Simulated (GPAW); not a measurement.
# PbSe (Clausthalite): converging an optical spectrum

Aim: the cheapest settings that give the static response of PbSe (Clausthalite) within 1 % of the best run.

Program: GPAW 26.7.0. Level of theory: DFT, PBE, plane-wave PAW (GPAW data sets), scalar-relativistic, RPA, optical limit. Results are calculated unless marked as measured.

## (1) The structure

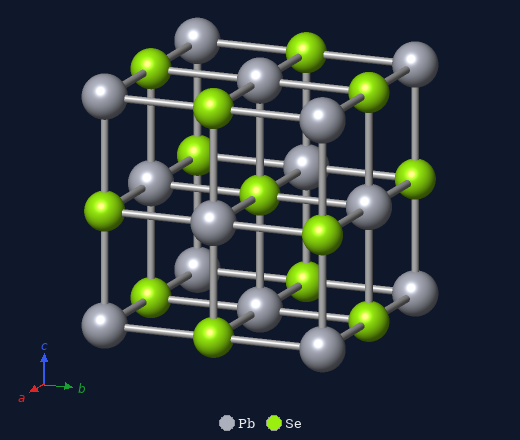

The starting structure, seen slightly off an axis (lead light grey, selenium green). This picture shows the conventional cell, with its axes. Some periodic images of atoms are drawn too.

## (2) Ground state

The self-consistent density comes first; it also tells whether there is a gap, which decides the occupations and the need for a Drude term.

gs.py reads:

```python
from ase import Atoms
from ase.dft.bandgap import bandgap
from gpaw import GPAW, PW, FermiDirac

atoms = Atoms(['Pb', 'Se'],
              cell=[[0.000000000000, 3.060650000000, 3.060650000000],
                    [3.060650000000, 0.000000000000, 3.060650000000],
                    [3.060650000000, 3.060650000000, 0.000000000000]],
              scaled_positions=[[0.000000000000, 0.000000000000, 0.000000000000],
                                [0.500000000000, 0.500000000000, 0.500000000000]],
              pbc=[True, True, True])
atoms.calc = GPAW(mode=PW(500), xc='PBE', kpts={'size': (6, 6, 6), 'gamma': True},
                  occupations=FermiDirac(0.05), maxiter=150, txt='gs.txt')
print('energy (eV)', atoms.get_potential_energy())
print('Fermi level (eV)', atoms.calc.get_fermi_level())
print('valence electrons', atoms.calc.get_number_of_electrons())
print('gap (eV)', bandgap(atoms.calc, output=None)[0])
print('direct gap (eV)', bandgap(atoms.calc, direct=True, output=None)[0])
atoms.calc.write('gs.gpw')
```

Started as:

```bash
> OMP_NUM_THREADS=1 python gs.py
```

Numbers of over 12 decimals in the logs are rounded to 6 here.

The program printed:

```text
__  _  _
 | _ |_)|_||  |
 |__||  | ||/\| - 26.7.0

Versions:
  Python: 3.12.14
  ASE:    3.29.0
  Numpy:  2.5.5
  Scipy:  1.18.1
  Libxc:  7.0.0

Input parameters:
  mode=PW(ecut=500.0),
  kpts=MonkhorstPack(size=(6, 6, 6), gamma=True),
  maxiter=150,
  occupations=Occupations(name='fermi-dirac', width=0.05, fixmagmom=False),
  xc=XC(name='PBE')

Diagonalizing LCAO Hamiltonian
Converting LCAO to pw mode

[...]
|          2 |       -10.720 |     2.000 |
|          3 |       -10.720 |     2.000 |
[...]
|         11 |        10.792 |     0.000 |
|         12 |        10.792 |     0.000 |

Gap: 0.244 eV
Transition (v -> c):
  (s=0, k=15, n=9, [0.50, 0.50, 0.50]) -> (s=0, k=15, n=10, [0.50, 0.50, 0.50])
No difference between direct/indirect transitions

--- standard output ---
energy (eV) -8.396356
Fermi level (eV) 6.261444
valence electrons 20.0
gap (eV) 0.243829
direct gap (eV) 0.243829
[key lines of the parts left out:]
Converged in 8 steps
Free energy:      -8.396874
dipole moment: (-25.873335, -25.873335, -25.873335)  # |e|*Ang
```

It took 5.5 s on 1 thread of Arm Neoverse V2, shared host; peak memory 0.16 GiB.

There is a gap, 0.24 eV on this mesh (points off the mesh can give less), so no carriers' term is needed.

## (3) Bands for the response

The response needs many more empty bands than the density does.

nscf.py reads:

```python
from ase.dft.bandgap import bandgap
from gpaw import GPAW, FermiDirac

calc = GPAW('gs.gpw').fixed_density(kpts={'size': (10, 10, 10), 'gamma': True}, nbands=62, convergence={'bands': 56},
                                    occupations=FermiDirac(0.001), txt='nscf.txt')
print('gap (eV)', bandgap(calc, output=None)[0])
print('direct gap (eV)', bandgap(calc, direct=True, output=None)[0])
print('top band over the Fermi level (eV)', min(calc.get_eigenvalues(kpt=k)[55] for k in range(len(calc.get_ibz_k_points()))) - calc.get_fermi_level())
calc.write('full.gpw', mode='all')
```

Started as:

```bash
> OMP_NUM_THREADS=1 python nscf.py
```

The program printed:

```text
Diagonalizing LCAO Hamiltonian
Converting LCAO to pw mode
convergence criteria:
- Maximum integral of absolute [eigenst]ate change: 4e-08 eV^2 / valence electron
maximum number of iterations: 150

SCF iterations
|iter     |      energy | eigst |  dens |
|iter:   1||             | +3.93 |       |
|iter:   2||             | +2.68 |       |
|iter:   3||             | +1.60 |       |
[...]
|iter:  12||             | -6.66 |       |
|iter:  13||             | -7.13 |       |
|iter:  14||             | -7.50c|       |
SCF steps: 14
  __  _  _
 | _ |_)|_||  |
 |__||  | ||/\| - 26.7.0

Versions:
  Python: 3.12.14
  ASE:    3.29.0
  Numpy:  2.5.5
  Scipy:  1.18.1
  Libxc:  7.0.0

Input parameters:
  mode=PW(ecut=500.0),
  convergence={'bands': 56},
  gpts=array([24, 24, 24]),
  kpts=MonkhorstPack(size=(10, 10, 10), gamma=True),
  maxiter=150,
  nbands=62,
  occupations=Occupations(name='fermi-dirac', width=0.001, fixmagmom=False),
  parallel={},
  xc=XC(name='PBE')

--- standard output ---
gap (eV) 0.243829
direct gap (eV) 0.243829
top band over the Fermi level (eV) 39.399797
```

Elapsed: 95 s, on 1 thread; peak memory 0.25 GiB.

## (4) Dielectric function, RPA

Transitions between filled and empty bands, summed over the zone, give the optical response, so mesh, band count and broadening shape it.

The induced potential is part of this response.

df.py reads:

```python
from gpaw.response.df import DielectricFunction

df = DielectricFunction('full.gpw', frequencies={'type': 'nonlinear', 'domega0': 0.03, 'omega2': 8},
                        ecut=60,
                        eta=0.15,
                        nbands=56,
                        txt='df.txt')
for direction in ['x']:
    df.get_dielectric_function(xc='RPA', direction=direction, filename=f'df_{direction}.csv')
```

Started as:

```bash
> OMP_NUM_THREADS=1 python df.py
```

The program printed:

```text
Using integrator: PointIntegrator
NonLinearFrequencyDescriptor(from 0.000 to 61.537 eV, 491 points)
Nonperiodic BCs:  [False False False]
Using integrator: PointIntegrator
NonLinearFrequencyDescriptor(from 0.000 to 61.537 eV, 491 points)
Nonperiodic BCs:  [False False False]

Calculating chi0 body with:
    Ground state adapter containing:
    Number of spins: 1
    Number of kpoints: 1000
    Number of irreducible kpoints: 47
    Number of completely occupied states: 10
    Number of partially occupied states: 10

    Linear response parametrization:
    q_c: [0.0, 0.0, 0.0]
[...]
Calculating chi0 optical extensions with:
    Ground state adapter containing:
    Number of spins: 1
    Number of kpoints: 1000
    Number of irreducible kpoints: 47
    Number of completely occupied states: 10
    Number of partially occupied states: 10

    Linear response parametrization:
    Number of frequency points: 491
    Planewave cutoff: 60.0
    Number of bands: 56
    Number of planewaves: 59
    Broadening (eta): 0.15
Integrating chi0 head and wings.

Symmetries of q_c:
    Direct symmetries (Uq -> q): 48
    Indirect symmetries (TUq -> q): 0
In total 48 allowed symmetries.

47 groups of equivalent kpoints. 95.3% reduction.

Integral kind: spectral function wings
```

The job ended after 13 s (1 thread; peak memory 0.33 GiB).

The Im ε, E ∥ x has structure finer than the step of the table below, so its rows give means over 1 eV, whole bins alone (the curve runs from 0 to 15.0 eV). Peaks (eV: height): 0.2: 8.00, 2.4: 50.3.

Sum at mesh points, not converged in k; values under the direct gap are tails of Lorentzian lines. The Im ε, E ∥ x by photon energy; means over each step:

```
photon energy (eV)  Im ε, E ∥ x
                 1         5.32
                 2         25.5
                 3         21.4
                 4         9.37
                 5         3.84
                 6         2.58
                 7         2.37
                 8         2.64
                 9         1.98
                10         1.53
                11         1.23
                12         1.09
                13        0.954
                14        0.571
```

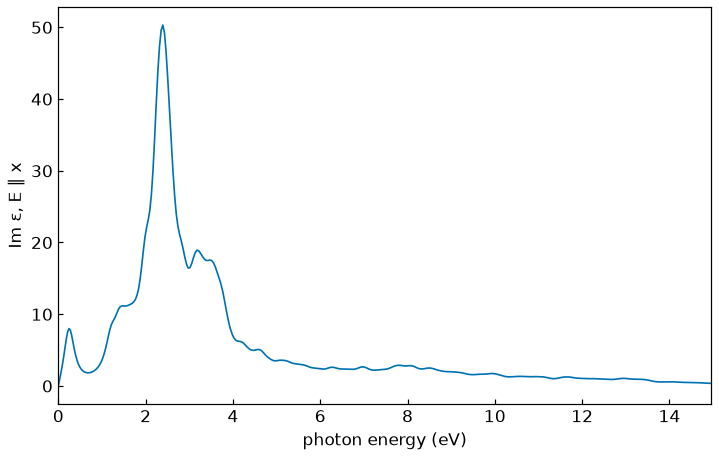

Im ε, E ∥ x against photon energy.

## (5) K-mesh of the sum at mesh points

A plain sum over mesh points converges slowly, because sharp features of the joint density of states are sampled at few places.

Changes to df.py since step 4:

```diff
@@ -5,3 +5,3 @@
                         eta=0.15,
-                        nbands=56,
+                        nbands=39,
                         txt='df.txt')
```

Each run of this series follows a band step on its own mesh, and only the first axis is run.

```
k-mesh of the sum at mesh points  electronic dielectric constant ε∞, mean over x, y and z (by symmetry where fewer were run)  against the last (%)  curve against the last (%)     time  memory (GiB)
                           4×4×4                                                                                       133.8               +387.55                        66.0     19 s          0.31
                           5×5×5                                                                                       17.67                -35.60                        22.8     22 s          0.31
                           7×7×7                                                                                       19.39                -29.32                        20.0     40 s          0.31
                        10×10×10                                                                                       27.43                 +0.00                         0.0  1.8 min          0.33
```

The curve's departure is the area between Im ε of a run and of the last, over the area under the last, as far as both reach. Times are for 1 thread of Arm Neoverse V2, shared host, the bands' step included.

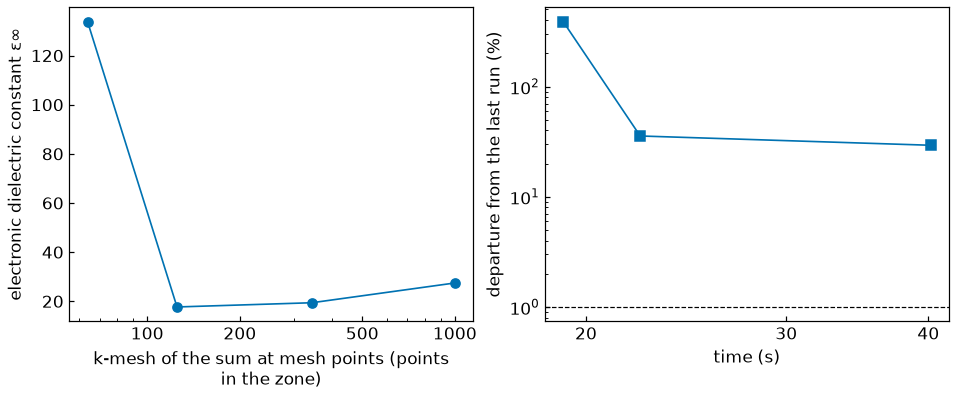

The result against the k-mesh of the sum at mesh points, and its departure from the last run against time; the dashed line marks 1 %.

The Im ε has structure finer than the step of the table below, so its rows give means over 1 eV, whole bins alone (the curve runs from 0 to 15.0 eV). Peaks (eV: height): 4×4×4 0.3: 115, 1.7: 62.1, 2.9: 40.0; 7×7×7 1.4: 18.4, 2.5: 49.6; 10×10×10 0.2: 8.00, 2.4: 50.3.

The runs together. Table of Im ε by photon energy; means over each step:

```
photon energy (eV)  4×4×4  7×7×7  10×10×10
                 1   12.4   6.26      5.32
                 2   30.2   19.9      25.5
                 3   26.2   25.3      21.4
                 4   8.75   8.12      9.37
                 5   3.51   3.94      3.84
                 6   2.62   2.60      2.58
                 7   2.27   2.20      2.37
                 8   2.57   2.84      2.64
                 9   2.05   1.81      1.98
                10   1.88   1.55      1.53
                11  0.850   1.29      1.23
                12   1.15   1.02      1.09
                13  0.907  0.961     0.954
                14  0.727  0.625     0.571
```

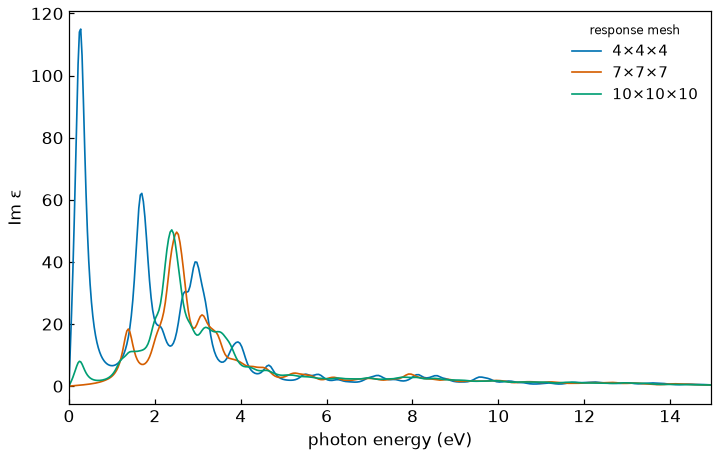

Im ε against photon energy.

The last two runs still differ by 29.3 %, so the k-mesh of the sum at mesh points isn't converged to 1 % within this series. The curve still moves by 20 % between the last two runs.

## (6) Number of bands

Each empty band adds transitions at higher energy and a little to the static response.

Changes to df.py since step 5:

```diff
@@ -5,3 +5,3 @@
                         eta=0.15,
-                        nbands=39,
+                        nbands=14,
                         txt='df.txt')
```

The other runs of the series differ from it in this setting alone.

```
number of bands  electronic dielectric constant ε∞, mean over x, y and z (by symmetry where fewer were run)  against the last (%)     time  memory (GiB)
       14 bands                                                                                       27.19                 -0.90     99 s           0.3
       17 bands                                                                                        27.3                 -0.50     99 s          0.31
       24 bands                                                                                       27.34                 -0.34  1.7 min          0.31
       38 bands                                                                                        27.4                 -0.12  1.7 min          0.32
       56 bands                                                                                       27.43                 +0.00  1.8 min          0.33
```

Times are for 1 thread of Arm Neoverse V2, shared host, the bands' step included.

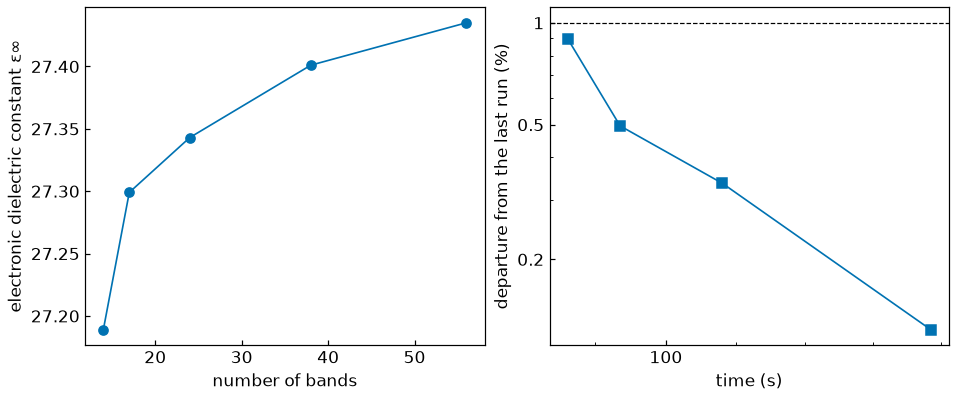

The result against the number of bands, and its departure from the last run against time; the dashed line marks 1 %.

The runs together. The Im ε by photon energy; read off at these points:

```
photon energy (eV)  14 bands  24 bands  56 bands
             0.000         0         0         0
             0.250      7.93      7.94      7.96
             0.500      2.56      2.56      2.57
             0.750      1.89      1.89      1.90
             1.000      3.58      3.59      3.62
             1.250      8.93      8.94      9.00
             1.500      11.1      11.1      11.2
             1.750      11.8      11.9      11.9
             2.000      21.0      21.1      21.3
             2.250      39.5      39.9      40.2
             2.394      49.9      50.1      50.3
             2.500      43.6      43.5      43.5
             2.750      22.0      22.0      22.0
             3.000      16.4      16.4      16.5
             3.250      18.4      18.5      18.6
             3.500      17.5      17.5      17.5
             3.750      14.0      13.6      13.6
             4.000      7.23      7.01      6.99
             4.250      6.09      5.92      5.92
             4.500      5.13      4.98      4.99
             4.750      4.53      4.29      4.29
```

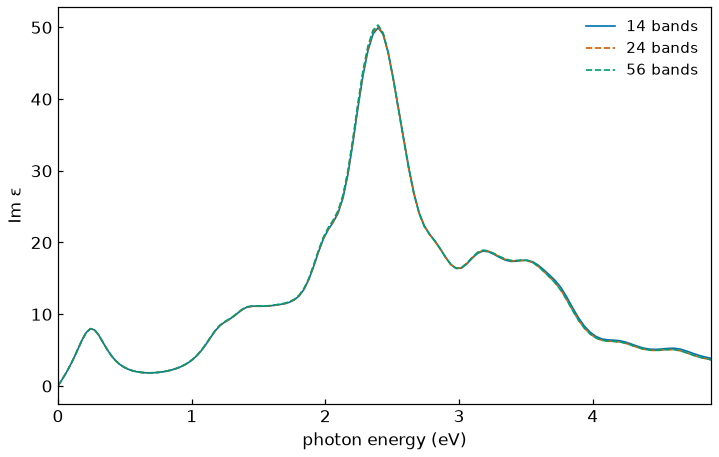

Im ε against photon energy.

Even the cheapest run, 14 bands, lies within 1 % of the last.

## (7) Local-field cutoff

This series holds local fields. The dielectric matrix grows with this cutoff, and its cost grows faster.

df.py reads:

```python
from gpaw.response.df import DielectricFunction

df = DielectricFunction('full.gpw', frequencies={'type': 'nonlinear', 'domega0': 0.03, 'omega2': 8},
                        ecut=10,
                        eta=0.15,
                        nbands=56,
                        txt='df.txt')
for direction in ['x']:
    df.get_dielectric_function(xc='RPA', direction=direction, filename=f'df_{direction}.csv')
```

The other runs of the series differ from it in this setting alone.

```
local-field cutoff  electronic dielectric constant ε∞, mean over x, y and z (by symmetry where fewer were run)  against the last (%)  curve against the last (%)     time  memory (GiB)
             10 eV                                                                                        29.2                 +6.95                        11.2  1.8 min          0.25
             20 eV                                                                                       28.17                 +3.16                         4.3  1.8 min          0.26
             40 eV                                                                                       28.13                 +3.04                         4.3  1.8 min          0.26
             60 eV                                                                                       27.43                 +0.48                         0.6  1.8 min          0.33
            100 eV                                                                                       27.31                 +0.02                         0.0  1.9 min          0.67
            150 eV                                                                                        27.3                 +0.00                         0.0  2.1 min           1.7
```

Times are for 1 thread of Arm Neoverse V2, shared host, the bands' step included.

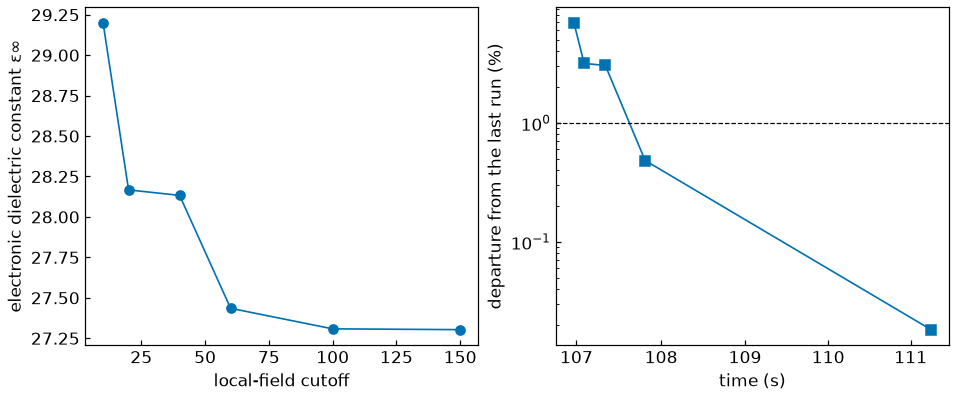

The result against the local-field cutoff, and its departure from the last run against time; the dashed line marks 1 %.

The Im ε has structure finer than the step of the table below, so its rows give means over 1 eV, whole bins alone (the curve runs from 0 to 15.0 eV). Peaks (eV: height): 10 eV 2.4: 54.9; 60 eV 0.2: 8.00, 2.4: 50.3; 150 eV 0.2: 7.97, 2.4: 49.9.

The runs together. Table of Im ε by photon energy; means over each step:

```
photon energy (eV)  10 eV  60 eV  150 eV
                 1   5.69   5.32    5.27
                 2   28.4   25.5    25.2
                 3   22.6   21.4    21.4
                 4   9.49   9.37    9.43
                 5   4.04   3.84    3.87
                 6   2.95   2.58    2.59
                 7   3.13   2.37    2.37
                 8   3.63   2.64    2.63
                 9   2.55   1.98    1.98
                10   2.06   1.53    1.53
                11   1.54   1.23    1.23
                12   1.18   1.09    1.09
                13  0.853  0.954   0.958
                14  0.518  0.571   0.574
```

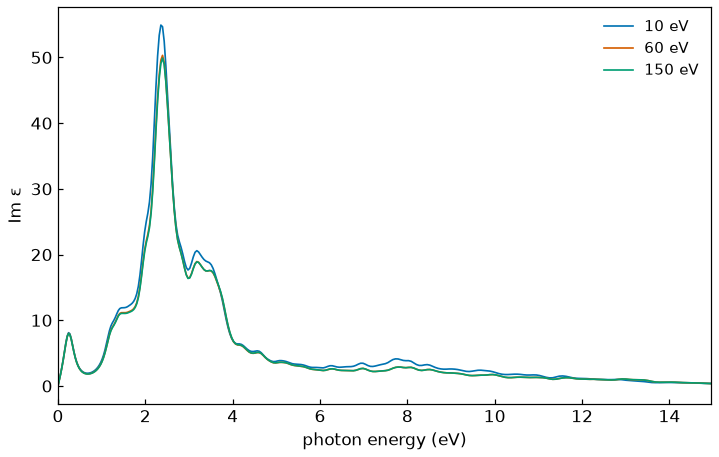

Im ε against photon energy.

From 60 eV on, the result stays within 1 % of the last run, at 87 % of its time. The whole curve is within 5 % from 20 eV on. The first run holds no local fields at all, since the cutoff lies under the shortest reciprocal vector.

## (8) What came out

| Property | Result |
| --- | --- |
| k-mesh of the sum at mesh points | not converged (27.43, 1.8 min) |
| number of bands | 14 bands (27.19, 99 s) |
| local-field cutoff | 60 eV (27.43, 1.8 min) |

In words: Settings that hold the static response within 1 %: local-field cutoff: 60 eV; number of bands: 14 bands. Not converged here: k-mesh of the sum at mesh points. The static response is most sensitive to the k-mesh of the sum at mesh points, where the cheapest run is off by 387.6 %. For the whole curve within 5 %: local-field cutoff: 20 eV. Converging each setting alone doesn't prove that they hold together. Convergence concerns the numerics only. Excitons and phonon-assisted transitions are missing; PBE gaps are as a rule too small, which pulls the onset down and ε∞ up, while the missing spin-orbit coupling works the other way with such heavy atoms. Spin-orbit coupling is left out although heavy atoms are present. The gap is small and seen on the mesh alone; bands may touch between the points, and no carriers' term was added. In the base run the sum runs over mesh points 0.18 Å⁻¹ apart with no interpolation, so peaks are partly noise of the mesh; over so small a direct gap single mesh points weigh heavily, so ε∞, n and their changes from run to run can be far off.

[Machine, clock and banner lines and Python warnings are left out of the logs.]

[Logs are printed without paths, hosts, clocks, repeated set-up lines and the standing remarks that a program may print on its own settings, such as how far it seeks lower states.]

[Hosts, paths, dates, database ids (printed as entryN), source tags and the programs' standing remarks are cut or masked in the printed files.]
